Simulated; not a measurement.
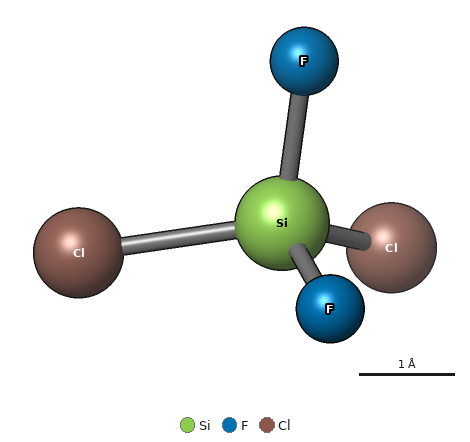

**Figure 1.** The structure (ball-and-stick view, seen at a tilt).

# Single-point calculation, with input and output: SiCl2F2

SiCl2F2, computed with RKS B97M-V/cc-pVTZ-rifit.

Some settings of this run were made unusual or wrong on purpose. The geometry was changed on purpose from one at this level: PBE0-D4/def2-SVP.

The input:
```yaml
crystal:
  periodic: [false, false, false]
  atoms:
    - {symbol: Si, position_ang: [0.012344, 0.057118, -0.013677]}
    - {symbol: F, position_ang: [-0.076216, 0.022438, 1.778524]}
    - {symbol: F, position_ang: [1.515441, -0.006061, -0.450676]}
    - {symbol: Cl, position_ang: [-0.658593, 1.778115, -0.490296]}
    - {symbol: Cl, position_ang: [-0.960305, -1.773394, -0.730331]}
basis:
  gaussian: {orbitals: cc-pVTZ-rifit}
hamiltonian: {xc: {name: B97M-V}}
scf: {omitted_lower_state_checks: [starts]}
```

Run on 4 threads of Arm Neoverse V2, 23 GiB of memory available, shared host.

Run as:
```bash
dft run in.yaml --threads 4 --pin off --events-out ev --progress --plain --max-ram 3916MiB
```

Output:
```
Functional definition: B97M-V
  name "B97M-V"
  cite "Mardirossian & Head-Gordon, J. Chem. Phys. 142, 074111 (2015) doi:10.1063/1.4907719"
  cite "Becke, J. Chem. Phys. 107, 8554 (1997) doi:10.1063/1.475007"
  cite "Vydrov & Van Voorhis, J. Chem. Phys. 133, 244103 (2010) doi:10.1063/1.3521275"
  # Of w^i u^j: cxij and so on, Table III.
  parameter cx00 = 1.000
  parameter cx01 = 1.308
  parameter cx02 = 1.901
  parameter cx10 = 0.416
  parameter cx11 = 3.070
  parameter css00 = 1.000
  parameter css02 = -1.855
  parameter css10 = -5.668
  parameter css32 = -20.497
  parameter css42 = -20.364
  parameter cos00 = 1.000
  parameter cos01 = 1.573
  parameter cos03 = -6.298
  parameter cos10 = 2.535
  parameter cos32 = -6.427
  parameter b = 6.0
  parameter c = 0.01
  gx(w, u) = cx00 + cx01*u + cx02*u^2 + (cx10 + cx11*u)*w
  gss(w, u) = css00 + css02*u^2 + css10*w + (css32*w^3 + css42*w^4)*u^2
  gos(w, u) = cos00 + cos01*u + cos03*u^3 + cos10*w + cos32*w^3*u^2
  exchange = spin_sum(e_x_unif_s*gx(b97_w, b97_u_x))
  correlation = spin_sum(e_c_pw_mod_same_spin*gss(b97_w, b97_u_same))
      + integral(e_c_pw_mod_opposite_spin*gos(b97_w_opposite, b97_u_opposite)) + vv10(b, c)
these checks for a lower state are left out or cut short: starts
1969 factors; their error is unknown
mean field evaluation 1: about -37802.6017 eV, gradient 1.8e1 eV
mean field evaluation 2: about -37801.6988 eV, gradient 3.1e1 eV
mean field evaluation 4: about -37803.1552 eV, gradient 1.9e0 eV
mean field evaluation 8: about -37803.1678 eV, gradient 6.8e-2 eV
mean field evaluation 16: about -37803.1649 eV, gradient 6.8e-5 eV
mean field -37803.16491524 eV, -1389.2406867298 hartree, gradient 6.8e-5 eV, S^2 0.000000; 0 other end points of the search recorded, 0 dependent functions left out
reference -37803.16493678 eV, -1389.2406875210 hartree; 33, 33 occupied and 495, 495 virtual orbitals, 1969 factors
Total energy: -37803.16493678 eV, -1389.2406875210 hartree
Checks for a lower state left out: starts
```

Outcome:

```tsv
quantity	value
outcome	converged
total energy	−37803.1649 eV
SCF solution under orbital rotations	stable
wall time	11 s (CPU time 41 s)
peak memory	1.4 GiB
```

What went wrong:

This input holds a deliberate fault: basis. The program still converged; that alone doesn't make its numbers results for the intended system.
